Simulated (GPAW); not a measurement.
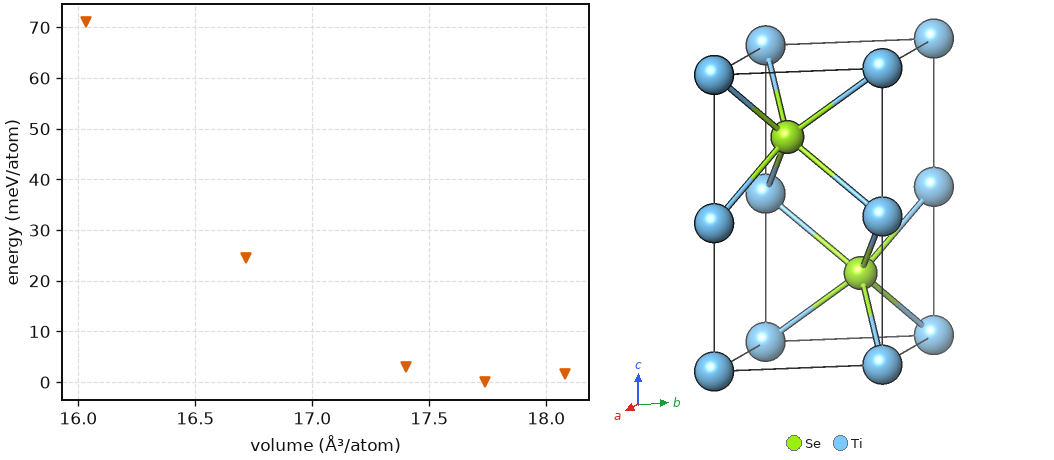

Plotted: energy against volume for TiSe, space group P6_3/mmc (No. 194). The conventional cell is drawn beside the plot.

The given structure:
```
Se Ti
1.0
     3.55900    0.00000    0.00000
    -1.77950    3.08218    0.00000
     0.00000    0.00000    6.22000
Se Ti
2 2
Direct
  0.66667 0.33333 0.75000
  0.33333 0.66667 0.25000
  0.00000 0.00000 0.50000
  0.00000 0.00000 0.00000
```

Method: PAW DFT in plane waves, on a grid or in atomic orbitals, no spin polarisation; energies at scaled volumes of the given cell, shape and fractions fixed, counted from the fit's minimum, third-order Birch-Murnaghan fit (GPAW 26.7.0). Level: PBE.

- k mesh: 9×9×5
- occupations: Fermi–Dirac
- smearing width: 0.05 eV
- potentials: GPAW PAW data sets (gpaw data 1.2.1)
- wave cutoff: 600 eV
- program settings: basis pw

The points at volume 16.38 Å³/atom and 17.06 Å³/atom are left out of the plot. What values does the calculation give there?

```
volume (Å³/atom)  energy (meV/atom)
           16.38              44.31
           17.06              10.96
```

Limits of the calculation: shape and atomic fractions are frozen while scaling, which makes layered, chain and framework solids too stiff.

Time and hardware: the PBE equation of state behind this (4 atoms in its input) needed 9.8 min (wall time) on one thread of Arm Neoverse V1. The host was shared with other jobs.
